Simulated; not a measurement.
## Geometry relaxation of NbRu3 (part 1 of 2)

The run: geometry relaxation of NbRu3 (Pm-3m, 4 atoms in the cell). Method and program: DFT PBEsol, scalar-relativistic, plane waves, PAW, no spin polarisation.

The structure was made by swapping elements on the sites of another compound; it need not be a known phase. It belongs to a series of runs on one base structure; here: Ta -> Nb on all its sites, cell and atoms relaxed.

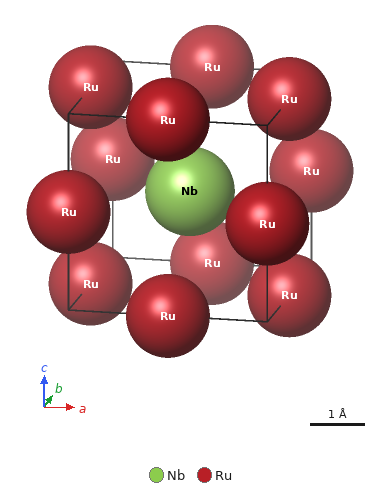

The starting structure (spheres-only view of the cell of the calculation, seen slightly off an axis).

Input
```yaml
crystal:
  lattice:
    - [3.8278572652, 0.0, 0.0]
    - [0.0, 3.8278572652, 0.0]
    - [0.0, 0.0, 3.8278572652]
  atoms:
    - { symbol: Nb, position: [0.5, 0.5, 0.5] }
    - { symbol: Ru, position: [0.5, 0.0, 0.0] }
    - { symbol: Ru, position: [0.0, 0.5, 0.0] }
    - { symbol: Ru, position: [0.0, 0.0, 0.5] }
basis:
  ecutwfc: 420
kpoints:
  mp_grid: { grid: [12, 12, 12] }
hamiltonian:
  xc: pbesol
scf:
  occupations: { method: gaussian, width: 0.1 }
output:
  forces: true
  stress: true
  eigenvalues: true
relax:
  adjacent_minimum: "off"
  f_tol: 0.01
  max_steps: 60
  cell: { stress_tol: 0.1 }
```

Machine: 2 threads of Arm Neoverse V1, 24 GiB of memory available, shared host.

Run as:
```bash
dft run input.yaml --threads 2 --pin off --max-ram 5120MiB --backend cpu --events-out ev --progress --plain --runs-dir out
```

What the program printed
```
Engine: dft, aarch64-unknown-linux-gnu
Pseudopotentials: kind: paw
Pseudopotential: Nb, paw, valence charge 13, recommended cutoff 420 eV (normal), Nb.paw
Pseudopotential: Ru, paw, valence charge 16, recommended cutoff 420 eV (normal), Ru.paw
Functional definition: PBEsol
  exchange = pbesol_x
  correlation = pbesol_c
Crystal: 4 atoms, lattice volume = 56.088 Å³
Basis set: ecut = 420 eV, 1045 PW (Γ), exchange–correlation on 54×54×54 points (8 copies of the dense FFT grid, shifted against one another)
Bands: 37, of which v1, the nominal top of the filled ones, is band 31 counted from 1 (30 counted from 0)
Symmetry: 48 space group operations
Space group: Pm-3m (ITA 221), of the structure as read, at distance tolerance 3.8e-5 Å
k-points: 84 of 1728
Non-local potential: Nb, projectors of the file, l = 0: 3, l = 1: 2, l = 2: 2, l = 3: 1
Non-local potential: Ru, projectors of the file, l = 0: 3, l = 1: 2, l = 2: 2, l = 3: 1
PAW form: soft (Blöchl's): semilocal exchange-correlation on the pseudo side does not see the compensation charge
PAW frozen core: Nb, regenerated for the run's functional, and the local potential with it (the file was generated under x = pbe(κ = 0.804, μ = 0.2195149727645171), c = pbe(β = 0.06672455060314922))
PAW frozen core: Ru, regenerated for the run's functional, and the local potential with it (the file was generated under x = pbe(κ = 0.804, μ = 0.2195149727645171), c = pbe(β = 0.06672455060314922))
PAW one-centre angular grid: Nb, 590 points (default); XC on 64 Gauss nodes
PAW one-centre angular grid: Ru, 590 points (default); XC on 64 Gauss nodes
Initial density: superposition of atomic densities (neutral atoms: chi_scale 0, normalization atom), corrected by the library's trained network
Initial wavefunctions: pseudopotential atomic-orbital guess
Functional: x = pbesol(κ = 0.804, μ = 0.12345679012345678), c = pbesol(β = 0.046)
SCF iter   1: F=—  HF=-21945.463212 eV  |F-HF|=—  |Δ(HF+E_count)|=         —  Δρ=1.03e-2  dr2=5.18e-2  ethr=1.77e-3  ⟨swp⟩=5.0  Hψ=10672  notcnv=0
preconditioner: auto → Kerker (q_TF=auto, 2.767 Å⁻¹)  [metal: Δε(μ)=0.015 eV  Ē_g=4.882 eV  σ=0.100 eV  W_gap=0.09  n_scr=18 (ndim 8)  ℏωp=26.7 eV  f_vac=0.000  D(μ)=3.62/eV (n_scr^D=32)]
SCF iter   2: F=—  HF=-21945.456863 eV  |F-HF|=—  |Δ(HF+E_count)|=   6.35e-3  Δρ=4.39e-3  dr2=9.41e-3  ethr=8.49e-5  ⟨swp⟩=1.6  Hψ=4613  notcnv=0  defer=1
SCF iter   3: F=—  HF=-21945.455396 eV  |F-HF|=—  |Δ(HF+E_count)|=   1.47e-3  Δρ=6.32e-4  dr2=1.39e-4  ethr=1.54e-5  ⟨swp⟩=2.0  Hψ=4115  notcnv=0  defer=1
SCF iter   4: F=—  HF=-21945.455389 eV  |F-HF|=—  |Δ(HF+E_count)|=   6.73e-6  Δρ=8.96e-5  dr2=5.57e-6  ethr=2.28e-7  ⟨swp⟩=2.1  Hψ=5396  notcnv=0  defer=1
SCF iter   5: F=—  HF=-21945.455426 eV  |F-HF|=—  |Δ(HF+E_count)|=   3.70e-5  Δρ=4.14e-5  dr2=1.63e-6  ethr=9.14e-9  ⟨swp⟩=2.0  Hψ=4295  notcnv=0  defer=1
SCF iter   6: F=-21945.455426 eV  HF=-21945.455426 eV  |F-HF|=1.03e-8  |Δ(HF+E_count)|=   2.39e-7  Δρ=8.38e-6  dr2=2.95e-8  ethr=1.64e-10  ⟨swp⟩=6.0  Hψ=13663  notcnv=0
SCF 1 converged in 6 iterations: F = -21945.455426 eV  dr2 = 2.95e-8
  greatest PAW one-centre occupation: 0.999 electrons in one spin orbital (limit 2), on the Ru atom at site 3 (counted from 0), in its partial waves of l = 0
relax step   1: F+E_penalty+E_count = -21945.45542614 eV  Δ(F+E_penalty+E_count) = +0.000e0 eV  max|allowed force component| = 2.373e-29 eV/Å  Δτ_max = 0.0000 Å  P = +5.592 GPa  Ω = 56.088 Å³  (6 SCF iters, dr2 threshold 1.00e-7 eV, accepted)
Crystal: 4 atoms, lattice volume = 58.500 Å³
Basis set: ecut = 420 eV, 1189 PW (Γ), exchange–correlation on 54×54×54 points (8 copies of the dense FFT grid, shifted against one another)
Initial density: handed on by an earlier stage of this run
Initial wavefunctions: those handed on with the density
iter 1 solved again at ethr=1.06e-4 eV; its pass at ethr=3.10e-3 eV (dr2=6.49e-2 eV) is discarded
SCF iter   1: F=—  HF=-21945.450373 eV  |F-HF|=—  |Δ(HF+E_count)|=         —  Δρ=7.38e-3  dr2=6.49e-2  ethr=1.06e-4  ⟨swp⟩=2.0  Hψ=13385  notcnv=0
preconditioner: auto → Kerker (q_TF=auto, 2.747 Å⁻¹)  [metal: Δε(μ)=0.004 eV  Ē_g=4.630 eV  σ=0.100 eV  W_gap=0.02  n_scr=18 (ndim 8)  ℏωp=26.1 eV  f_vac=0.000  D(μ)=4.10/eV (n_scr^D=32)]
SCF iter   2: F=—  HF=-21945.444792 eV  |F-HF|=—  |Δ(HF+E_count)|=   5.58e-3  Δρ=3.55e-3  dr2=1.57e-2  ethr=1.06e-4  ⟨swp⟩=1.0  Hψ=3113  notcnv=0
SCF iter   3: F=—  HF=-21945.443055 eV  |F-HF|=—  |Δ(HF+E_count)|=   1.74e-3  Δρ=4.64e-4  dr2=1.34e-4  ethr=2.58e-5  ⟨swp⟩=1.9  Hψ=3343  notcnv=0
SCF iter   4: F=—  HF=-21945.443070 eV  |F-HF|=—  |Δ(HF+E_count)|=   1.46e-5  Δρ=6.92e-5  dr2=3.63e-6  ethr=2.20e-7  ⟨swp⟩=2.0  Hψ=4613  notcnv=0
iter 5 did not close the SCF: its close was put off for the readings that it lacked (scf_convergence_deferred on its scf_iter line)
SCF iter   5: F=-21945.443069 eV  HF=-21945.443069 eV  |F-HF|=2.41e-7  |Δ(HF+E_count)|=   6.32e-7  Δρ=1.71e-5  dr2=3.29e-7  ethr=5.95e-9  ⟨swp⟩=2.1  Hψ=5088  notcnv=0
SCF iter   6: F=-21945.443069 eV  HF=-21945.443069 eV  |F-HF|=6.93e-9  |Δ(HF+E_count)|=   6.57e-8  Δρ=4.62e-6  dr2=1.19e-8  ethr=5.39e-10  ⟨swp⟩=2.5  Hψ=10198  notcnv=0
SCF 2 converged in 6 iterations: F = -21945.443069 eV  dr2 = 1.19e-8
  greatest PAW one-centre occupation: 0.999 electrons in one spin orbital (limit 2), on the Ru atom at site 1 (counted from 0), in its partial waves of l = 0
relax step   2: F+E_penalty+E_count = -21945.44306922 eV  Δ(F+E_penalty+E_count) = +1.236e-2 eV  max|allowed force component| = 5.325e-29 eV/Å  Δτ_max = 0.0000 Å  P = -6.683 GPa  Ω = 58.500 Å³  energy of the carried Pulay correction = -5.832e-4 eV  (6 SCF iters, dr2 threshold 4.00e-7 eV, rejected (line search))
Crystal: 4 atoms, lattice volume = 57.162 Å³
Basis set: ecut = 420 eV, 1141 PW (Γ), exchange–correlation on 54×54×54 points (8 copies of the dense FFT grid, shifted against one another)
iter 1 solved again at ethr=3.21e-5 eV; its pass at ethr=3.10e-3 eV (dr2=1.96e-2 eV) is discarded
SCF iter   1: F=—  HF=-21945.474901 eV  |F-HF|=—  |Δ(HF+E_count)|=         —  Δρ=3.98e-3  dr2=1.81e-2  ethr=3.21e-5  ⟨swp⟩=1.0  Hψ=13174  notcnv=0
preconditioner: auto → Kerker (q_TF=auto, 2.758 Å⁻¹)  [metal: Δε(μ)=0.009 eV  Ē_g=4.751 eV  σ=0.100 eV  W_gap=0.05  n_scr=18 (ndim 8)  ℏωp=26.4 eV  f_vac=0.000  D(μ)=3.83/eV (n_scr^D=32)]
SCF iter   2: F=—  HF=-21945.473295 eV  |F-HF|=—  |Δ(HF+E_count)|=   1.61e-3  Δρ=1.93e-3  dr2=4.42e-3  ethr=2.96e-5  ⟨swp⟩=1.0  Hψ=3114  notcnv=0
SCF iter   3: F=—  HF=-21945.472794 eV  |F-HF|=—  |Δ(HF+E_count)|=   5.00e-4  Δρ=2.60e-4  dr2=4.03e-5  ethr=7.25e-6  ⟨swp⟩=2.0  Hψ=3348  notcnv=0
SCF iter   4: F=—  HF=-21945.472823 eV  |F-HF|=—  |Δ(HF+E_count)|=   2.85e-5  Δρ=4.40e-5  dr2=7.12e-7  ethr=6.61e-8  ⟨swp⟩=2.1  Hψ=5588  notcnv=0
SCF iter   5: F=—  HF=-21945.472822 eV  |F-HF|=—  |Δ(HF+E_count)|=   5.41e-7  Δρ=1.63e-5  dr2=3.02e-7  ethr=1.17e-9  ⟨swp⟩=2.0  Hψ=5393  notcnv=0
SCF iter   6: F=—  HF=-21945.472822 eV  |F-HF|=—  |Δ(HF+E_count)|=   4.82e-8  Δρ=3.66e-6  dr2=5.78e-9  ethr=4.95e-10  ⟨swp⟩=2.1  Hψ=3984  notcnv=0
SCF iter   7: F=-21945.472822 eV  HF=-21945.472822 eV  |F-HF|=6.55e-11  |Δ(HF+E_count)|=  5.09e-10  Δρ=4.79e-7  dr2=1.47e-10  ethr=1.00e-12  ⟨swp⟩=3.1  Hψ=12916  notcnv=0
SCF 3 converged in 7 iterations: F = -21945.472822 eV  dr2 = 1.47e-10
relax step   3: F+E_penalty+E_count = -21945.47282211 eV  Δ(F+E_penalty+E_count) = -1.740e-2 eV  max|allowed force component| = 9.433e-30 eV/Å  Δτ_max = 0.0000 Å  P = -0.224 GPa  Ω = 57.162 Å³  energy of the carried Pulay correction = -2.627e-4 eV  (7 SCF iters, accepted)
Crystal: 4 atoms, lattice volume = 57.120 Å³
iter 1 solved again at ethr=3.02e-8 eV; its pass at ethr=3.10e-3 eV (dr2=1.84e-5 eV) is discarded
SCF iter   1: F=—  HF=-21945.472828 eV  |F-HF|=—  |Δ(HF+E_count)|=         —  Δρ=1.26e-4  dr2=1.83e-5  ethr=3.02e-8  ⟨swp⟩=2.2  Hψ=12350  notcnv=0
preconditioner: auto → Kerker (q_TF=auto, 2.758 Å⁻¹)  [metal: Δε(μ)=0.009 eV  Ē_g=4.762 eV  σ=0.100 eV  W_gap=0.05  n_scr=18 (ndim 8)  ℏωp=26.5 eV  f_vac=0.000  D(μ)=3.88/eV (n_scr^D=32)]
SCF iter   2: F=—  HF=-21945.472863 eV  |F-HF|=—  |Δ(HF+E_count)|=   3.56e-5  Δρ=6.06e-5  dr2=4.41e-6  ethr=3.00e-8  ⟨swp⟩=1.0  Hψ=3113  notcnv=0
iter 3 did not close the SCF: its close was put off for the readings that it lacked (scf_convergence_deferred on its scf_iter line)
SCF iter   3: F=-21945.472863 eV  HF=-21945.472863 eV  |F-HF|=3.77e-8  |Δ(HF+E_count)|=   5.13e-7  Δρ=8.07e-6  dr2=5.03e-8  ethr=7.23e-9  ⟨swp⟩=1.9  Hψ=3317  notcnv=0
iter 4 did not close the SCF: its close was put off for the readings that it lacked (scf_convergence_deferred on its scf_iter line)
SCF iter   4: F=-21945.472863 eV  HF=-21945.472863 eV  |F-HF|=7.64e-10  |Δ(HF+E_count)|=   1.07e-8  Δρ=1.25e-6  dr2=1.24e-9  ethr=8.24e-11  ⟨swp⟩=2.2  Hψ=4455  notcnv=0
iter 5 did not close the SCF: its close was put off for the readings that it lacked (scf_convergence_deferred on its scf_iter line)
SCF iter   5: F=-21945.472863 eV  HF=-21945.472863 eV  |F-HF|=5.46e-11  |Δ(HF+E_count)|=  2.18e-10  Δρ=2.94e-7  dr2=8.25e-11  ethr=2.03e-12  ⟨swp⟩=2.2  Hψ=5133  notcnv=0
SCF iter   6: F=-21945.472863 eV  HF=-21945.472863 eV  |F-HF|=1.46e-11  |Δ(HF+E_count)|=  7.28e-12  Δρ=7.46e-8  dr2=3.69e-12  ethr=1.00e-12  ⟨swp⟩=1.5  Hψ=6662  notcnv=0
SCF 4 converged in 6 iterations: F = -21945.472863 eV  dr2 = 3.69e-12
relax step   4: F+E_penalty+E_count = -21945.47286266 eV  Δ(F+E_penalty+E_count) = -4.056e-5 eV  max|allowed force component| = 9.992e-30 eV/Å  Δτ_max = 0.0000 Å  P = -0.007 GPa  Ω = 57.120 Å³  energy of the carried Pulay correction = -2.525e-4 eV  (6 SCF iters, dr2 threshold 1.25e-7 eV, accepted)
Initial wavefunctions: pseudopotential atomic-orbital guess (no wavefunctions were taken with the density)
iter 1 solved again at ethr=4.47e-8 eV; its pass at ethr=3.10e-3 eV (dr2=2.73e-5 eV) is discarded
SCF iter   1: F=—  HF=-21945.473060 eV  |F-HF|=—  |Δ(HF+E_count)|=         —  Δρ=4.06e-5  dr2=7.86e-8  ethr=4.47e-8  ⟨swp⟩=3.0  Hψ=19165  notcnv=0
SCF iter   2: F=—  HF=-21945.473098 eV  |F-HF|=—  |Δ(HF+E_count)|=   3.76e-5  Δρ=2.11e-5  dr2=2.06e-8  ethr=1.29e-10  ⟨swp⟩=2.7  Hψ=6222  notcnv=0
iter 3 did not close the SCF: its close was put off for the readings that it lacked (scf_convergence_deferred on its scf_iter line)
SCF iter   3: F=-21945.473098 eV  HF=-21945.473098 eV  |F-HF|=2.91e-11  |Δ(HF+E_count)|=   2.26e-8  Δρ=8.31e-7  dr2=6.62e-11  ethr=3.37e-11  ⟨swp⟩=3.0  Hψ=5654  notcnv=0
iter 4 did not close the SCF: its close was put off for the readings that it lacked (scf_convergence_deferred on its scf_iter line)
SCF iter   4: F=-21945.473098 eV  HF=-21945.473098 eV  |F-HF|=3.64e-12  |Δ(HF+E_count)|=  5.46e-11  Δρ=1.77e-7  dr2=5.82e-12  ethr=1.00e-12  ⟨swp⟩=1.0  Hψ=3108  notcnv=0
iter 5 did not close the SCF: its close was put off for the readings that it lacked (scf_convergence_deferred on its scf_iter line)
SCF iter   5: F=-21945.473098 eV  HF=-21945.473098 eV  |F-HF|=7.28e-12  |Δ(HF+E_count)|=  3.64e-12  Δρ=3.05e-8  dr2=3.02e-13  ethr=1.00e-12  ⟨swp⟩=1.0  Hψ=3108  notcnv=0
iter 6 did not close the SCF: its close was put off for the readings that it lacked (scf_convergence_deferred on its scf_iter line)
SCF iter   6: F=-21945.473098 eV  HF=-21945.473098 eV  |F-HF|=0.00e0  |Δ(HF+E_count)|=  7.28e-12  Δρ=5.99e-9  dr2=1.31e-14  ethr=1.00e-12  ⟨swp⟩=1.0  Hψ=3108  notcnv=0
SCF iter   7: F=-21945.473098 eV  HF=-21945.473098 eV  |F-HF|=0.00e0  |Δ(HF+E_count)|=  3.64e-12  Δρ=1.94e-9  dr2=2.10e-15  ethr=1.00e-12  ⟨swp⟩=2.0  Hψ=6804  notcnv=0
SCF 5 converged in 7 iterations: F = -21945.473098 eV  dr2 = 2.10e-15
relax step   5: F+E_penalty+E_count = -21945.47309800 eV  Δ(F+E_penalty+E_count) = -2.353e-4 eV  max|allowed force component| = 7.889e-30 eV/Å  Δτ_max = 0.0000 Å  P = -0.010 GPa  Ω = 57.120 Å³  stress off target by 1.02e-2 GPa  SCF on the basis re-selected at this cell (its energy is not comparable with the rows above)  (7 SCF iters)
```

Timing: the PBEsol cell relaxation behind this (4 atoms in its input) took 33 s of wall time on 2 threads of Arm Neoverse V1. The machine was shared, and the program was a development build.
